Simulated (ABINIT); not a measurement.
# Electron bands of Cl₂

Cl₂ (space group Cmce, No. 64), with a = 6.290 Å, b = 4.500 Å and c = 8.210 Å. These bands were calculated in ABINIT with the PBE functional (a plane-wave cutoff of 680 eV). Dots are the computed points. Zero is the top of the valence band.

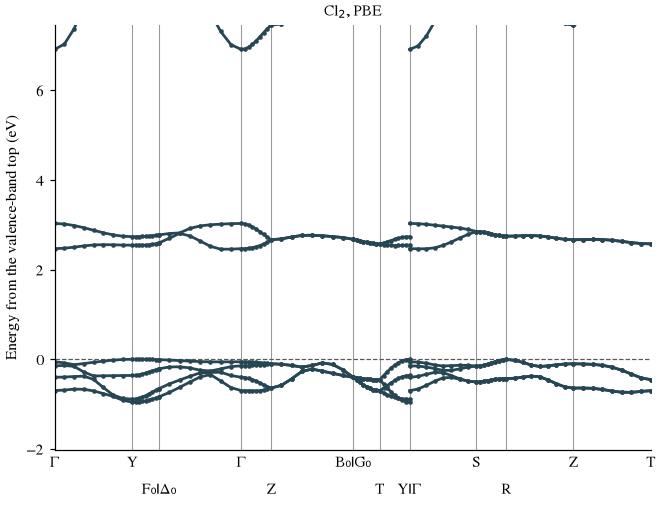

Along this path the valence-band top lies at Y and the conduction-band bottom between Γ and Δ₀ (about 25 % of the way from Γ). The gap between them is 2.46 eV and indirect; the smallest vertical gap is 2.51 eV, between Γ and Δ₀ (about 12 % of the way from Γ). Another maximum, at R, lies only 5 meV lower. Another minimum, between Γ and S (about 12 % of the way from Γ), lies only 8 meV higher. The uppermost set of filled bands, four in number, spans 1.0 eV on these lines. PBE as a rule gives too small a gap, so the measured one is probably larger.

| point | highest filled (eV) | lowest empty (eV) | difference (eV) |
| --- | --- | --- | --- |
| Γ | −0.06 | 2.47 | 2.53 |
| Y | 0.00 | 2.55 | 2.55 |
| F₀ | −0.01 | 2.60 | 2.61 |
| Δ₀ | −0.01 | 2.60 | 2.61 |
| Z | −0.10 | 2.67 | 2.77 |
| B₀ | −0.40 | 2.68 | 3.08 |
| G₀ | −0.40 | 2.68 | 3.08 |
| T | −0.46 | 2.58 | 3.03 |
| S | −0.15 | 2.85 | 3.00 |

Wall times in the study that this comes from, which may hold more runs than are used here (ABINIT, PBE, Cl, 4 atoms, cutoff 25 Ha), all on 4 MPI ranks of Intel Xeon Platinum 8488C (Sapphire Rapids), shared host:

| run | k-mesh | wall time |
| --- | --- | --- |
| SCF | 6×6×4 | 28 s |
| bands | – | 32 s |

Each time is that of one step. Some steps read the files of earlier runs, which need not all be listed here.
